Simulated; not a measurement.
# GaPH₂ (singlet): one geometry, many settings

Aim: run GaPH₂ (singlet) at one geometry under a spread of methods and options, and see what each costs and gives.

Method: the settings change from run to run; program: unnamed code, Gaussian basis.

26 further runs of the same task are left out: 10 for a known fault of the program, 5 that didn't finish, 11 set aside as unsound or not needed.

**1. The geometry**

The geometry is a PBE0/def2-TZVP stationary point (not a proven minimum). No spin-orbit coupling is included. The filled d shell of Ga may be among the frozen orbitals whatever the setting's name suggests; the logs give the count.

4 atoms, charge 0, spin multiplicity 1.

Atoms are counted from 1 here; the program's logs count them from 0.

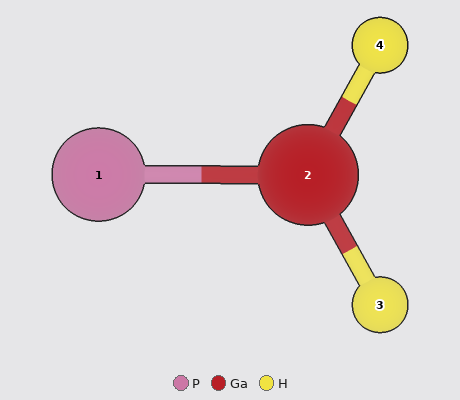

The geometry (phosphorus pink, gallium red, hydrogen yellow); atoms are numbered from 1 in the order of the file.

Geometry (Å):

```mol
GaH2P
  3D, bonds by distance, orders not assigned

  4  3  0  0  0  0  0  0  0  0999 V2000
    0.0000    0.0000    1.5556 P   0  0
    0.0000    0.0000   -0.6503 Ga  0  0
    0.0000   -1.3706   -1.4084 H   0  0
    0.0000    1.3706   -1.4084 H   0  0
  1  2  8  0
  2  3  8  0
  2  4  8  0
M  END
```

**2. HF/cc-pVDZ**

Contents of in.yaml:

```yaml
crystal:
  periodic: [false, false, false]
  atoms:
    - {symbol: P, position_ang: [0.000000, 0.000000, 1.555575]}
    - {symbol: Ga, position_ang: [0.000000, 0.000000, -0.650327]}
    - {symbol: H, position_ang: [0.000000, -1.370553, -1.408428]}
    - {symbol: H, position_ang: [0.000000, 1.370553, -1.408428]}
basis:
  gaussian: {orbitals: cc-pVDZ}
magnetization: {spin_polarized: false}
hamiltonian: {xc: hf}
accuracy: high
output: {orbitals: {seedname: orbitals}}
```

On the command line:

```bash
$ dft run in.yaml --threads 1 --pin off --events-out ev --progress --plain --max-ram 2393MiB
```

The log of the run:

```text
Functional definition: HF
  name "HF"
  cite "Fock, Z. Phys. 61, 126 (1930) doi:10.1007/BF01340294"
  parent pbe
  exchange = exact_x
  correlation = 0
1160 factors; integrals over basis functions are off by at most 4.4e-9 eV
mean field evaluation 1: about -61633.9590 eV, gradient 9.0e0 eV
mean field evaluation 2: about -61633.9673 eV, gradient 9.0e0 eV
mean field evaluation 4: about -61634.6260 eV, gradient 8.0e-1 eV
mean field evaluation 8: about -61634.6311 eV, gradient 1.1e-3 eV
mean field evaluation 16: about -61633.4020 eV, gradient 7.8e0 eV
mean field evaluation 32: about -61633.6471 eV, gradient 1.1e-3 eV
mean field -61634.63113459 eV, -2265.0309167428 hartree, gradient 2.0e-8 eV, S^2 0.000000; 2 other end points of the search recorded, 0 dependent functions left out
reference -61634.63113459 eV, -2265.0309167428 hartree; 24, 24 occupied and 31, 31 virtual orbitals, 1160 factors
Total energy: -61634.63113459 eV, -2265.0309167428 hartree
```

It took 1.7 s on 1 thread of Arm Neoverse V2, shared host.

**3. CISDTQ/STO-3G**

Edit in.yaml of step 2 so:

```diff
@@ -8,6 +8,4 @@
 basis:
-  gaussian: {orbitals: cc-pVDZ}
-magnetization: {spin_polarized: false}
-hamiltonian: {xc: hf}
-accuracy: high
-output: {orbitals: {seedname: orbitals}}
+  gaussian: {orbitals: STO-3G}
+correlation: {active_space: {ras: {orbitals: [5, 0, 5], electrons: 10, max_holes: 4, max_particles: 4}, fixed_orbitals: true}}
+output: {forces: true}
```

Launched as before.

The log of the run, cut to the lines that bear on the results:

```text
Functional definition: HF
  name "HF"
  cite "Fock, Z. Phys. 61, 126 (1930) doi:10.1007/BF01340294"
  parent pbe
[...]
297 factors; integrals over basis functions are off by at most 4.8e-5 eV
[...]
mean field -60922.64416589 eV, -2238.8658782451 hartree, gradient 9.4e-6 eV, S^2 0.000000; 6 other end points of the search recorded, 0 dependent functions left out
reference -60922.64416589 eV, -2238.8658782451 hartree; 24, 24 occupied and 5, 5 virtual orbitals, 297 factors
state -60928.00979864 eV, -2239.0630616118 hartree
[...]
Total energy: -60928.00979864 eV, -2239.0630616118 hartree
Atom 0 at     0.000000     0.000000     1.555575 Å, force     0.000000    -0.000000    -0.430266 eV/Å
Atom 1 at     0.000000     0.000000    -0.650327 Å, force     0.000000     0.000000     0.079780 eV/Å
Atom 2 at     0.000000    -1.370553    -1.408428 Å, force    -0.000000     1.741403     0.175243 eV/Å
Atom 3 at     0.000000     1.370553    -1.408428 Å, force    -0.000000    -1.741403     0.175243 eV/Å
Dipole moment:     0.000000    -0.000000     0.263881 e Å
```

Wall time 1.3 s (1 thread of Arm Neoverse V2, shared host).

From the report: 5,366 determinants.

**4. CISD/cc-pVDZ**

Edit in.yaml of step 3 so:

```diff
@@ -8,4 +8,4 @@
 basis:
-  gaussian: {orbitals: STO-3G}
-correlation: {active_space: {ras: {orbitals: [5, 0, 5], electrons: 10, max_holes: 4, max_particles: 4}, fixed_orbitals: true}}
-output: {forces: true}
+  gaussian: {orbitals: cc-pVDZ}
+correlation: {active_space: {ras: {orbitals: [5, 0, 31], electrons: 10, max_holes: 2, max_particles: 2}, fixed_orbitals: true}}
+accuracy: high
```

The command is unchanged.

The log of the run:

```text
Functional definition: HF
  name "HF"
  cite "Fock, Z. Phys. 61, 126 (1930) doi:10.1007/BF01340294"
  parent pbe
  exchange = exact_x
  correlation = 0
1160 factors; integrals over basis functions are off by at most 4.4e-9 eV
mean field evaluation 1: about -61633.9590 eV, gradient 9.0e0 eV
mean field evaluation 2: about -61633.9673 eV, gradient 9.0e0 eV
mean field evaluation 4: about -61634.6260 eV, gradient 8.0e-1 eV
mean field evaluation 8: about -61634.6311 eV, gradient 1.1e-3 eV
mean field evaluation 16: about -61633.6481 eV, gradient 3.4e-1 eV
mean field evaluation 32: about -61634.6311 eV, gradient 4.1e-2 eV
mean field -61634.63113459 eV, -2265.0309167428 hartree, gradient 2.0e-8 eV, S^2 0.000000; 6 other end points of the search recorded, 0 dependent functions left out
reference -61634.63113459 eV, -2265.0309167428 hartree; 24, 24 occupied and 31, 31 virtual orbitals, 1160 factors
state -61639.47933553 eV, -2265.2090848411 hartree
Total energy: -61639.47933553 eV, -2265.2090848411 hartree
```

It took 2.6 s on 1 thread of Arm Neoverse V2, shared host.

From the report: 9,024 determinants.

**5. MP2 on UHF/cc-pVDZ**

Edit in.yaml of step 4 so:

```diff
@@ -9,3 +9,5 @@
   gaussian: {orbitals: cc-pVDZ}
-correlation: {active_space: {ras: {orbitals: [5, 0, 31], electrons: 10, max_holes: 2, max_particles: 2}, fixed_orbitals: true}}
-accuracy: high
+magnetization: {spin_polarized: true, initial_magnetization: 0}
+hamiltonian: {pseudopotentials: {relativity: none}}
+correlation: {method: mp2, electrons: outside_noble_gas}
+output: {forces: true}
```

The command is unchanged.

The log of the run, cut to the lines that bear on the results:

```text
Functional definition: HF
  name "HF"
  cite "Fock, Z. Phys. 61, 126 (1930) doi:10.1007/BF01340294"
  parent pbe
[...]
600 factors; integrals over basis functions are off by at most 7.8e-4 eV
[...]
mean field -61635.56784941 eV, -2265.0653403776 hartree, gradient 4.4e-8 eV, S^2 0.991737; 19 other end points of the search recorded, 0 dependent functions left out
19 core orbitals not correlated: weight in the atoms' cores, before any rotation towards them, 0.998 or more for the frozen orbitals, at most 0.002 for the correlated occupied ones
reference -61635.56784941 eV, -2265.0653403776 hartree; 5, 5 occupied and 31, 31 virtual orbitals, 600 factors
second order -3.72083496 eV of doubles, -0.00000000 eV of singles
[...]
Total energy: -61639.28868437 eV, -2265.2020785403 hartree
Atom 0 at     0.000000     0.000000     1.555575 Å, force     0.000000    -0.000000     1.833561 eV/Å
Atom 1 at     0.000000     0.000000    -0.650327 Å, force    -0.000000    -0.000000    -1.523518 eV/Å
Atom 2 at     0.000000    -1.370553    -1.408428 Å, force    -0.000000    -0.152538    -0.155021 eV/Å
Atom 3 at     0.000000     1.370553    -1.408428 Å, force     0.000000     0.152538    -0.155021 eV/Å
Dipole moment:    -0.000000     0.000000    -0.080240 e Å
```

Wall time 7 s (1 thread of Arm Neoverse V2, shared host).

From the report: ⟨S²⟩ of the determinant 0.992 (pure singlet: 0.00). The determinant is far from a pure spin state, so its energy mixes those of several spin states (harmless only where they are near-degenerate, as at dissociation).

**6. MP2 on RHF/def2-SVPD**

Edit in.yaml of step 5 so:

```diff
@@ -8,6 +8,4 @@
 basis:
-  gaussian: {orbitals: cc-pVDZ}
-magnetization: {spin_polarized: true, initial_magnetization: 0}
-hamiltonian: {pseudopotentials: {relativity: none}}
+  gaussian: {orbitals: def2-SVPD}
+magnetization: {spin_polarized: false}
 correlation: {method: mp2, electrons: outside_noble_gas}
-output: {forces: true}
```

Same command.

The log of the run, cut to the lines that bear on the results:

```text
Functional definition: HF
  name "HF"
  cite "Fock, Z. Phys. 61, 126 (1930) doi:10.1007/BF01340294"
  parent pbe
[...]
739 factors; integrals over basis functions are off by at most 1.2e-3 eV
[...]
mean field -61625.88700137 eV, -2264.7095757739 hartree, gradient 3.8e-6 eV, S^2 0.000000; 6 other end points of the search recorded, 0 dependent functions left out; unrestricted orbitals would lower it
19 core orbitals not correlated: weight in the atoms' cores, before any rotation towards them, 0.997 or more for the frozen orbitals, at most 0.002 for the correlated occupied ones
reference -61625.88700137 eV, -2264.7095757739 hartree; 5, 5 occupied and 54, 54 virtual orbitals, 739 factors
second order -4.43815999 eV of doubles, -0.00000000 eV of singles
Total energy: -61630.32516136 eV, -2264.8726751453 hartree
```

Run time: 2.6 s. Hardware: 1 thread of Arm Neoverse V2, shared host.

**7. CCSDT(Q)/B on RHF/cc-pVDZ**

Edit in.yaml of step 6 so:

```diff
@@ -8,4 +8,4 @@
 basis:
-  gaussian: {orbitals: def2-SVPD}
+  gaussian: {orbitals: cc-pVDZ}
 magnetization: {spin_polarized: false}
-correlation: {method: mp2, electrons: outside_noble_gas}
+correlation: {method: ccsdt_q_b, electrons: outside_noble_gas}
```

Same command.

The log of the run, cut to the lines that bear on the results:

```text
Functional definition: HF
  name "HF"
  cite "Fock, Z. Phys. 61, 126 (1930) doi:10.1007/BF01340294"
  parent pbe
[...]
1080 factors; integrals over basis functions are off by at most 2.1e-7 eV
[...]
mean field -61634.63113454 eV, -2265.0309167409 hartree, gradient 1.2e-6 eV, S^2 0.000000; 6 other end points of the search recorded, 0 dependent functions left out; unrestricted orbitals would lower it
determinant -61634.63113454 eV, -2265.0309167409 hartree, with singles and doubles -61639.94071323 eV, -2265.2260401589 hartree
determinant -61633.64708238 eV, -2264.9947534908 hartree, with singles and doubles -61638.91786648 eV, -2265.1884512339 hartree
19 core orbitals not correlated: weight in the atoms' cores, before any rotation towards them, 0.998 or more for the frozen orbitals, at most 0.002 for the correlated occupied ones
reference -61634.63113454 eV, -2265.0309167409 hartree; 5, 5 occupied and 31, 31 virtual orbitals, 1080 factors
second order -4.19846848 eV of doubles, -0.00000000 eV of singles
cycle   1  -4.93396361 eV  change   -7.4e-1 eV  update   8.9e-2
[...]
cycle  24  -5.52351761 eV  change   -6.5e-7 eV  update   4.4e-7
perturbative correction -0.01724993 eV, -0.0006339231 hartree
Total energy: -61640.17190207 eV, -2265.2345361921 hartree
```

Run time: 6.5 s. Hardware: 1 thread of Arm Neoverse V2, shared host.

From the report: correlation -5.5408 eV; T1 0.026; largest double amplitude 0.23.

**8. CISD/cc-pVDZ**

Edit in.yaml of step 7 so:

```diff
@@ -9,3 +9,5 @@
   gaussian: {orbitals: cc-pVDZ}
-magnetization: {spin_polarized: false}
-correlation: {method: ccsdt_q_b, electrons: outside_noble_gas}
+hamiltonian: {pseudopotentials: {relativity: scalar}}
+correlation: {active_space: {ras: {orbitals: [5, 0, 31], electrons: 10, max_holes: 2, max_particles: 2}, fixed_orbitals: true}}
+scf: {lower_state_search: light}
+output: {forces: true}
```

The command is unchanged.

The log of the run, cut to the lines that bear on the results:

```text
Functional definition: HF
  name "HF"
  cite "Fock, Z. Phys. 61, 126 (1930) doi:10.1007/BF01340294"
  parent pbe
[...]
600 factors; integrals over basis functions are off by at most 7.8e-4 eV
[...]
mean field -62063.63752031 eV, -2280.7966106271 hartree, gradient 2.2e-6 eV, S^2 0.000000; 6 other end points of the search recorded, 0 dependent functions left out
reference -62063.63752031 eV, -2280.7966106271 hartree; 24, 24 occupied and 31, 31 virtual orbitals, 600 factors
state -62068.49263977 eV, -2280.9750329763 hartree
[...]
Total energy: -62068.49263977 eV, -2280.9750329763 hartree
Relativity: scalar
Atom 0 at     0.000000     0.000000     1.555575 Å, force    -0.000000    -0.000000     0.757226 eV/Å
Atom 1 at     0.000000     0.000000    -0.650327 Å, force     0.000000     0.000000    -0.742564 eV/Å
Atom 2 at     0.000000    -1.370553    -1.408428 Å, force    -0.000000    -0.079068    -0.007331 eV/Å
Atom 3 at     0.000000     1.370553    -1.408428 Å, force     0.000000     0.079068    -0.007331 eV/Å
Dipole moment:    -0.000000    -0.000000    -0.011615 e Å
```

Run time: 2.6 s. Hardware: 1 thread of Arm Neoverse V2, shared host.

From the report: 9,024 determinants.

**9. MP2 on UHF/cc-pVDZ**

Contents of in.yaml:

```yaml
crystal:
  periodic: [false, false, false]
  atoms:
    - {symbol: P, position_ang: [0.000000, 0.000000, 1.555575]}
    - {symbol: Ga, position_ang: [0.000000, 0.000000, -0.650327]}
    - {symbol: H, position_ang: [0.000000, -1.370553, -1.408428]}
    - {symbol: H, position_ang: [0.000000, 1.370553, -1.408428]}
basis:
  gaussian: {orbitals: cc-pVDZ}
magnetization: {spin_polarized: true, initial_magnetization: 0}
correlation: {method: mp2, electrons: outside_noble_gas}
```

Launched as before.

The log of the run, cut to the lines that bear on the results:

```text
Functional definition: HF
  name "HF"
  cite "Fock, Z. Phys. 61, 126 (1930) doi:10.1007/BF01340294"
  parent pbe
[...]
600 factors; integrals over basis functions are off by at most 7.8e-4 eV
[...]
mean field -61635.56784941 eV, -2265.0653403776 hartree, gradient 4.4e-8 eV, S^2 0.991737; 19 other end points of the search recorded, 0 dependent functions left out
19 core orbitals not correlated: weight in the atoms' cores, before any rotation towards them, 0.998 or more for the frozen orbitals, at most 0.002 for the correlated occupied ones
reference -61635.56784941 eV, -2265.0653403776 hartree; 5, 5 occupied and 31, 31 virtual orbitals, 600 factors
second order -3.72083496 eV of doubles, -0.00000000 eV of singles
Total energy: -61639.28868437 eV, -2265.2020785403 hartree
```

Run time: 6 s. Hardware: 1 thread of Arm Neoverse V2, shared host.

From the report: ⟨S²⟩ of the determinant 0.992 (pure singlet: 0.00). The determinant is far from a pure spin state, so its energy mixes those of several spin states (harmless only where they are near-degenerate, as at dissociation).

**10. BCCD(T) on UHF/def2-mTZVP**

Edit in.yaml of step 9 so:

```diff
@@ -8,4 +8,5 @@
 basis:
-  gaussian: {orbitals: cc-pVDZ}
+  gaussian: {orbitals: def2-mTZVP}
 magnetization: {spin_polarized: true, initial_magnetization: 0}
-correlation: {method: mp2, electrons: outside_noble_gas}
+correlation: {method: bccd_t, electrons: outside_noble_gas}
+scf: {omitted_lower_state_checks: [cluster_reference]}
```

Same command.

The log of the run, cut to the lines that bear on the results:

```text
Functional definition: HF
  name "HF"
  cite "Fock, Z. Phys. 61, 126 (1930) doi:10.1007/BF01340294"
  parent pbe
[...]
576 factors; integrals over basis functions are off by at most 7.7e-4 eV
[...]
mean field -61636.33629788 eV, -2265.0935803378 hartree, gradient 1.0e-6 eV, S^2 0.983438; 19 other end points of the search recorded, 0 dependent functions left out
19 core orbitals not correlated: weight in the atoms' cores, before any rotation towards them, 0.997 or more for the frozen orbitals, at most 0.002 for the correlated occupied ones
reference -61636.33629788 eV, -2265.0935803378 hartree; 5, 5 occupied and 40, 40 virtual orbitals, 576 factors
second order -3.39809601 eV of doubles, -0.00000000 eV of singles
cycle   1  -4.03613982 eV  change   -6.4e-1 eV  update   7.3e-2
[...]
cycle  16  -4.38544153 eV  change   -1.1e-5 eV  update   4.6e-6
perturbative correction -0.19909600 eV, -0.0073166430 hartree
WARN: the results are in doubt because among natural orbitals full CI differs from the method by +0.763 eV
Total energy: -61640.92083540 eV, -2265.2620589843 hartree
In doubt: among natural orbitals full CI differs from the method by +0.763 eV
Checks for a lower state left out: cluster_reference
```

It took 9 s on 1 thread of Arm Neoverse V2, shared host.

From the report: ⟨S²⟩ of the determinant 0.983 (pure singlet: 0.00); correlation -4.5845 eV; largest double amplitude 0.16. The determinant is far from a pure spin state, so its energy mixes those of several spin states (harmless only where they are near-degenerate, as at dissociation). Mind the lines of doubt at the end of the log.

**11. The runs in one table**

 † marks a result that the program doubts.

```
                        level         correlated  functions  energy (eV)   time
                   HF/cc-pVDZ                            55  -61634.6311  1.7 s
                CISDTQ/STO-3G  outside noble gas         29  -60928.0098  1.3 s
                 CISD/cc-pVDZ  outside noble gas         55  -61639.4793  2.6 s
           MP2 on UHF/cc-pVDZ  outside noble gas         55  -61639.2887    7 s
         MP2 on RHF/def2-SVPD  outside noble gas         78  -61630.3252  2.6 s
    CCSDT(Q)/B on RHF/cc-pVDZ  outside noble gas         55  -61640.1719  6.5 s
CISD/cc-pVDZ (relativity set)  outside noble gas         55  -62068.4926  2.6 s
           MP2 on UHF/cc-pVDZ  outside noble gas         55  -61639.2887    6 s
  BCCD(T) on UHF/def2-mTZVP †  outside noble gas         64  -61640.9208    9 s
```

**12. Outcome**

| quantity | value |
| --- | --- |
| runs | 9 |
| quickest | CISDTQ/STO-3G, 1.3 s |
| slowest | BCCD(T) on UHF/def2-mTZVP †, 9 s |

What this shows: Total energies in different bases, with other cores or another treatment of relativity can't be set against each other. BCCD(T) on UHF/def2-mTZVP † took 7 times as long as CISDTQ/STO-3G; the jobs differ in more than the method.
